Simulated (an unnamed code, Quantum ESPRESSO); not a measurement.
# RbCl (Fm-3m): Raman and infrared activity

Which lines does RbCl (Fm-3m) show in Raman and infrared spectra?

Calculated with Quantum ESPRESSO 8.0 development, patched; DFT LDA, scalar-relativistic, plane waves, PseudoDojo norm-conserving pseudopotentials.

The database entry behind the starting cell differs from later determinations by our own check (about 0.5 % short), so it need not match the best structure at ambient conditions.

### 1. The starting structure

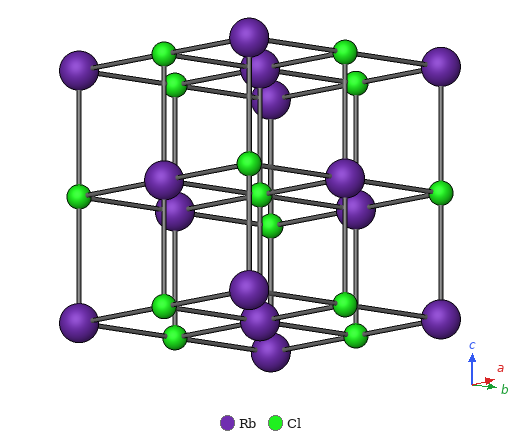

Start, viewed from a free direction; rubidium purple, chlorine green. This picture shows the conventional cell, with its axes. Some periodic images of atoms are drawn too.

Structure file:

```cif
data_structure
_symmetry_space_group_name_H-M 'Fm-3m'
_symmetry_Int_Tables_number 225
_cell_length_a 6.5480
_cell_length_b 6.5480
_cell_length_c 6.5480
_cell_angle_alpha 90.000
_cell_angle_beta 90.000
_cell_angle_gamma 90.000
_cell_volume 280.75
loop_
_atom_site_label
_atom_site_type_symbol
_atom_site_symmetry_multiplicity
_atom_site_Wyckoff_symbol
_atom_site_fract_x
_atom_site_fract_y
_atom_site_fract_z
_atom_site_occupancy
Rb1 Rb 4 a 0.00000 0.00000 0.00000 1
Cl1 Cl 4 b 0.00000 0.50000 0.00000 1
```

### 2. A probe with smearing

A cheap run with smearing and empty bands tells whether the crystal has a gap, which decides between fixed occupations and smearing later on.

Contents of probe.in:

```
&control
   calculation = 'scf'
   prefix = 'x'
   outdir = './tmp'
   pseudo_dir = './pseudo'
   tprnfor = .true.
   tstress = .true.
   verbosity = 'high'
/
&system
   ibrav = 0
   nat = 2
   ntyp = 2
   ecutwfc = 56.0
   occupations = 'smearing'
   smearing = 'gaussian'
   degauss = 0.01
/
&electrons
   conv_thr = 1.0d-07
   mixing_beta = 0.7
   electron_maxstep = 100
/
ATOMIC_SPECIES
 Rb     85.4678  Rb.upf
 Cl     35.4500  Cl.upf
CELL_PARAMETERS angstrom
    -3.274000000    0.000000000    3.274000000
     0.000000000    3.274000000    3.274000000
    -3.274000000    3.274000000    0.000000000
ATOMIC_POSITIONS crystal
 Rb     0.000000000   0.000000000   0.000000000
 Cl     0.500000000   0.500000000   0.500000000
K_POINTS automatic
 6 6 6 0 0 0
```

Run with:

```bash
OMP_NUM_THREADS=1 mpirun -n 2 pw.x -nk 2 -in probe.in > probe.out
```

The program printed:

```text
[banners, grids, parts of the stress and lines that vanish by symmetry left out]
Program PWSCF v.8.0dev
     Message from routine setup:
     using ibrav=0 with symmetry is DISCOURAGED, use correct ibrav instead
[...]
kinetic-energy cutoff     =      56.0000  Ry
     charge density cutoff     =     224.0000  Ry
     scf convergence threshold =      1.0E-07
[...]
Exchange-correlation= SLA-PW-NOGX-NOGC
                           (   1   4   0   0   0   0   0)
[...]
48 Sym. Ops., with inversion, found
[...]
(     0          1          0      )
                  (     0          0          1      )
[...]
(  0.0000000  1.0000000  0.0000000 )
                  (  0.0000000  0.0000000  1.0000000 )
[...]
(     1          0         -1      )
                  (     0          0         -1      )
[...]
(     0          1         -1      )
                  (     0          1          0      )
[...]
( -1.0000000  0.0000000  0.0000000 )
                  (  0.0000000  1.0000000  0.0000000 )
[...]
number of k points=    16  Gaussian smearing, width (Ry)=  0.0100
[...]
c_bands: 2 eigenvalues not converged on the other pools
[...]
End of self-consistent calculation
[...]
the Fermi energy is     3.2659 ev
!    total energy              =     -87.30338557 Ry
[...]
convergence has been achieved in   6 iterations
[...]
atom    1 type  1   force =     0.00000000    0.00000000   -0.00000000
     atom    2 type  2   force =     0.00000000    0.00000000    0.00000000
[...]
Total force =     0.000000     Total SCF correction =     0.000000
[...]
total   stress  (Ry/bohr**3)                   (kbar)     P=      -14.29
[...]
XML data file, charge density, pseudopotentials, collected wavefunctions

   JOB DONE.
```

Run time: 4.6 s. Hardware: 2 MPI ranks of Intel Xeon Platinum 8559C (Emerald Rapids), shared host; 8.8 s of CPU time.

Read from the output:

* volume per atom: 35.09 Å³
* pressure: -1.429 GPa
* gap on the k-mesh: 4.595 eV

A gap of 4.6 eV opens on this mesh, so the crystal is taken as an insulator; the start stands at -1.4 GPa.

### 3. Relaxation

The relaxation runs at a cutoff a fifth above that of the response, since stress converges more slowly with the basis than frequencies do. Forces and stress are brought to rest with tight thresholds.

Contents of relax.in:

```
&control
   calculation = 'vc-relax'
   prefix = 'x'
   outdir = './tmp'
   pseudo_dir = './pseudo'
   tprnfor = .true.
   tstress = .true.
   forc_conv_thr = 2.0d-05
   etot_conv_thr = 1.0d-07
   nstep = 40
/
&system
   ibrav = 0
   nat = 2
   ntyp = 2
   ecutwfc = 67
   occupations = 'fixed'
   nbnd = 10
/
&electrons
   conv_thr = 1.0d-11
   mixing_beta = 0.7
   electron_maxstep = 100
/
&ions
/
&cell
   press_conv_thr = 0.2
/
ATOMIC_SPECIES
 Rb     85.4678  Rb.upf
 Cl     35.4500  Cl.upf
CELL_PARAMETERS angstrom
    -3.274000000    0.000000000    3.274000000
     0.000000000    3.274000000    3.274000000
    -3.274000000    3.274000000    0.000000000
ATOMIC_POSITIONS crystal
 Rb     0.000000000   0.000000000   0.000000000
 Cl     0.500000000   0.500000000   0.500000000
K_POINTS automatic
 6 6 6 0 0 0
```

Run with:

```bash
OMP_NUM_THREADS=1 mpirun -n 2 pw.x -nk 2 -in relax.in > relax.out
```

The program printed:

```text
[banners, grids, parts of the stress and lines that vanish by symmetry left out]
[banner, memory and clock lines left out]
Program PWSCF v.8.0dev

[...]
kinetic-energy cutoff     =      67.0000  Ry
     charge density cutoff     =     268.0000  Ry
     scf convergence threshold =      1.0E-11
[...]
energy convergence thresh.=      1.0E-07
     force convergence thresh. =      2.0E-05
     press convergence thresh. =      2.0E-01
     Exchange-correlation= SLA-PW-NOGX-NOGC
                           (   1   4   0   0   0   0   0)
[...]
48 Sym. Ops., with inversion, found
[...]
number of k points=    16
[...]
c_bands:  1 eigenvalues not converged
[...]
End of self-consistent calculation
[...]
highest occupied, lowest unoccupied level (ev):     0.8756    5.4710
!    total energy              =     -87.30346185 Ry
[...]
convergence has been achieved in  10 iterations
[...]
atom    1 type  1   force =     0.00000000    0.00000000    0.00000000
     atom    2 type  2   force =     0.00000000    0.00000000    0.00000000
     Total force =     0.000000     Total SCF correction =     0.000000
[...]
total   stress  (Ry/bohr**3)                   (kbar)     P=      -14.07
[...]
number of bfgs steps    =   0
[...]
CELL_PARAMETERS (angstrom)
[...]
ATOMIC_POSITIONS (crystal)
Rb               0.0000000000        0.0000000000        0.0000000000
Cl               0.5000000000        0.5000000000        0.5000000000
[...]
New effective cutoffs (rho, wfc):  268.40   67.30
[...]
End of self-consistent calculation
[...]
highest occupied, lowest unoccupied level (ev):     0.9248    5.5422
!    total energy              =     -87.30377398 Ry
[...]
convergence has been achieved in   7 iterations
[...]
atom    1 type  1   force =     0.00000000    0.00000000    0.00000000
     atom    2 type  2   force =     0.00000000    0.00000000    0.00000000
     Total force =     0.000000     Total SCF correction =     0.000000
[...]
total   stress  (Ry/bohr**3)                   (kbar)     P=      -13.03
[...]
number of bfgs steps    =   1
[...]
WARNING: bfgs curvature condition failed, Theta= 0.868
[...]
CELL_PARAMETERS (angstrom)
[...]
ATOMIC_POSITIONS (crystal)
Rb               0.0000000000        0.0000000000        0.0000000000
Cl               0.5000000000        0.5000000000        0.5000000000
[...]
New effective cutoffs (rho, wfc):  270.34   67.79
[...]
End of self-consistent calculation
[...]
highest occupied, lowest unoccupied level (ev):     0.9998    5.6506
!    total energy              =     -87.30419347 Ry
[...]
convergence has been achieved in   8 iterations
[...]
atom    1 type  1   force =    -0.00000000   -0.00000000   -0.00000000
     atom    2 type  2   force =     0.00000000    0.00000000    0.00000000
     Total force =     0.000000     Total SCF correction =     0.000000
[...]
total   stress  (Ry/bohr**3)                   (kbar)     P=      -11.38
[...]
number of bfgs steps    =   2
[...]
CELL_PARAMETERS (angstrom)
[...]
ATOMIC_POSITIONS (crystal)
[...]
New effective cutoffs (rho, wfc):  273.29   68.53
[...]
End of self-consistent calculation
[...]
convergence has been achieved in   8 iterations
[...]
atom    1 type  1   force =     0.00000000    0.00000000    0.00000000
     atom    2 type  2   force =     0.00000000    0.00000000   -0.00000000
     Total force =     0.000000     Total SCF correction =     0.000000
[...]
total   stress  (Ry/bohr**3)                   (kbar)     P=       -4.18
[...]
number of bfgs steps    =   4
[...]
CELL_PARAMETERS (angstrom)
[...]
ATOMIC_POSITIONS (crystal)
[...]
New effective cutoffs (rho, wfc):  281.95   70.70
[...]
highest occupied, lowest unoccupied level (ev):     1.4608    6.3158
!    total energy              =     -87.30532718 Ry
[...]
convergence has been achieved in   8 iterations
[...]
atom    1 type  1   force =    -0.00000000   -0.00000000   -0.00000000
     atom    2 type  2   force =     0.00000000    0.00000000    0.00000000
     Total force =     0.000000     Total SCF correction =     0.000000
[...]
total   stress  (Ry/bohr**3)                   (kbar)     P=        0.44
[...]
number of bfgs steps    =   5
[...]
CELL_PARAMETERS (angstrom)
[...]
ATOMIC_POSITIONS (crystal)
[...]
New effective cutoffs (rho, wfc):  281.56   70.60
[...]
highest occupied, lowest unoccupied level (ev):     1.4448    6.2928
!    total energy              =     -87.30532849 Ry
[...]
convergence has been achieved in   7 iterations
[...]
atom    1 type  1   force =    -0.00000000    0.00000000   -0.00000000
     atom    2 type  2   force =    -0.00000000   -0.00000000    0.00000000
     Total force =     0.000000     Total SCF correction =     0.000000
[...]
total   stress  (Ry/bohr**3)                   (kbar)     P=       -0.02
[...]
number of bfgs steps    =   6
[...]
CELL_PARAMETERS (angstrom)
[...]
ATOMIC_POSITIONS (crystal)
[...]
New effective cutoffs (rho, wfc):  281.57   70.60
[...]
End of self-consistent calculation
[...]
highest occupied, lowest unoccupied level (ev):     1.4455    6.2937
!    total energy              =     -87.30532849 Ry
[...]
convergence has been achieved in   4 iterations
[...]
atom    1 type  1   force =     0.00000000   -0.00000000   -0.00000000
     atom    2 type  2   force =    -0.00000000    0.00000000   -0.00000000
     Total force =     0.000000     Total SCF correction =     0.000000
[...]
total   stress  (Ry/bohr**3)                   (kbar)     P=        0.00
[...]
bfgs converged in   8 scf cycles and   7 bfgs steps
[...]
End of BFGS Geometry Optimization
     Final enthalpy           =     -87.3053284908 Ry
     File ./tmp/x.bfgs deleted, as requested
[...]
CELL_PARAMETERS (angstrom)
[...]
ATOMIC_POSITIONS (crystal)
Rb              -0.0000000000       -0.0000000000        0.0000000000
Cl               0.5000000000        0.5000000000        0.5000000000
[...]
Final scf calculation at the relaxed structure.
[...]
kinetic-energy cutoff     =      67.0000  Ry
     charge density cutoff     =     268.0000  Ry
     scf convergence threshold =      1.0E-13
[...]
press convergence thresh. =      2.0E-01
     Exchange-correlation= SLA-PW-NOGX-NOGC
                           (   1   4   0   0   0   0   0)
[...]
48 Sym. Ops., with inversion, found
[...]
number of k points=    16
[...]
End of self-consistent calculation
[...]
highest occupied, lowest unoccupied level (ev):     1.4455    6.2937
!    total energy              =     -87.30532672 Ry
[...]
convergence has been achieved in  11 iterations
[...]
atom    1 type  1   force =    -0.00000000   -0.00000000    0.00000000
     atom    2 type  2   force =    -0.00000000   -0.00000000    0.00000000
     Total force =     0.000000     Total SCF correction =     0.000000
[...]
total   stress  (Ry/bohr**3)                   (kbar)     P=        0.00
[...]
XML data file, charge density, pseudopotentials, collected wavefunctions
```

Elapsed: 34 s, on 2 MPI ranks.

Relaxation path:

| step | energy less that of the first step (eV) | largest force (eV/Å) | pressure (GPa) | volume (Å³) |
| --- | --- | --- | --- | --- |
| 1 | 0.0000 | 0.0000 | -1.41 | 70.19 |
| 2 | -0.0042 | 0.0000 | -1.30 | 69.69 |
| 3 | -0.0100 | 0.0000 | -1.14 | 68.94 |
| 4 | -0.0169 | 0.0000 | -0.87 | 67.82 |
| 5 | -0.0236 | 0.0000 | -0.42 | 66.18 |
| 6 | -0.0254 | 0.0000 | 0.04 | 64.72 |
| 7 | -0.0254 | 0.0000 | 0.00 | 64.86 |
| 8 | -0.0254 | 0.0000 | 0.00 | 64.85 |
| 9 | -0.0254 | 0.0000 | 0.00 | 64.85 |

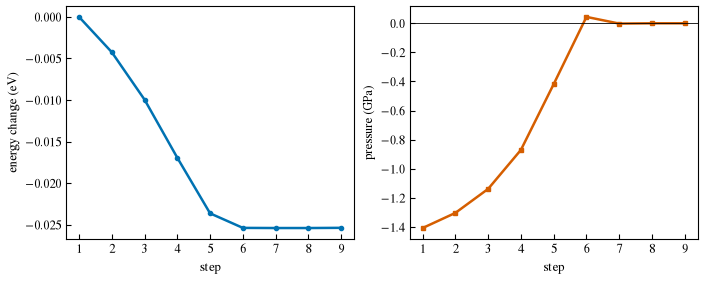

Energy and pressure along the relaxation.

| conventional cell, symmetrised | before | after | change |
| --- | --- | --- | --- |
| a (Å) | 6.548 | 6.378 | -2.6 % |
| b (Å) | 6.548 | 6.378 | -2.6 % |
| c (Å) | 6.548 | 6.378 | -2.6 % |
| volume (Å³/atom) | 35.09 | 32.43 | -7.6 % |

The relaxed structure:

```xyz
2
Lattice="-3.1889 0.0000 3.1889 0.0000 3.1889 3.1889 -3.1889 3.1889 0.0000" Properties=species:S:1:pos:R:3 pbc="T T T"
Rb    0.0000    0.0000    0.0000
Cl   -3.1889    3.1889    3.1889
```

The last row of the table of steps is pw.x's closing run on a basis chosen anew for the final cell, so its energy can jump.

Numbers from this step:

- volume per atom: 32.43 Å³
- pressure: 0 GPa
- gap on the k-mesh: 4.848 eV

The volume changes by -7.6 % from the cell with which this run began.

### 4. Ground state

The response is built on this ground state, so it is converged far tighter than an energy would need. With a gap, occupations are fixed, which also allows the response to an electric field.

Contents of scf.in:

```
&control
   calculation = 'scf'
   prefix = 'x'
   outdir = './tmp'
   pseudo_dir = './pseudo'
   tprnfor = .true.
   tstress = .true.
/
&system
   ibrav = 0
   nat = 2
   ntyp = 2
   ecutwfc = 56.0
   occupations = 'fixed'
   nbnd = 10
/
&electrons
   conv_thr = 1.0d-12
   mixing_beta = 0.7
   electron_maxstep = 100
/
ATOMIC_SPECIES
 Rb     85.4678  Rb.upf
 Cl     35.4500  Cl.upf
CELL_PARAMETERS angstrom
    -3.188852714    0.000000000    3.188852714
     0.000000000    3.188852714    3.188852714
    -3.188852714    3.188852714    0.000000000
ATOMIC_POSITIONS crystal
 Rb     0.000000000   0.000000000   0.000000000
 Cl     0.500000000   0.500000000   0.500000000
K_POINTS automatic
 6 6 6 0 0 0
```

Run with:

```bash
OMP_NUM_THREADS=1 mpirun -n 2 pw.x -nk 2 -in scf.in > scf.out
```

The program printed:

```text
[banners, grids, parts of the stress and lines that vanish by symmetry left out]
[banner, memory and clock lines left out]
Program PWSCF v.8.0dev

[...]
kinetic-energy cutoff     =      56.0000  Ry
     charge density cutoff     =     224.0000  Ry
     scf convergence threshold =      1.0E-12
[...]
Exchange-correlation= SLA-PW-NOGX-NOGC
                           (   1   4   0   0   0   0   0)
[...]
48 Sym. Ops., with inversion, found
[...]
number of k points=    16
[...]
End of self-consistent calculation
[...]
highest occupied, lowest unoccupied level (ev):     1.4457    6.2938
!    total energy              =     -87.30525024 Ry
[...]
convergence has been achieved in  10 iterations
[...]
atom    1 type  1   force =     0.00000000    0.00000000   -0.00000000
     atom    2 type  2   force =     0.00000000    0.00000000    0.00000000
     Total force =     0.000000     Total SCF correction =     0.000000
[...]
total   stress  (Ry/bohr**3)                   (kbar)     P=       -0.25
[...]
XML data file, charge density, pseudopotentials, collected wavefunctions
```

It took 5.3 s on 2 MPI ranks.

This step gave:

- pressure: -0.02500 GPa

The cell stands at -0.025 GPa, close enough for phonons.

(Part 1 of 3 ends here.)

[Host names and launcher messages were left out of these logs when they were recorded.]

[Logs are printed without paths, hosts, clocks, repeated set-up lines and the standing remarks that a program may print on its own settings, such as how far it seeks lower states.]

[Hosts, paths, dates, database ids (printed as entryN), source tags and the programs' standing remarks are cut or masked in the printed files.]
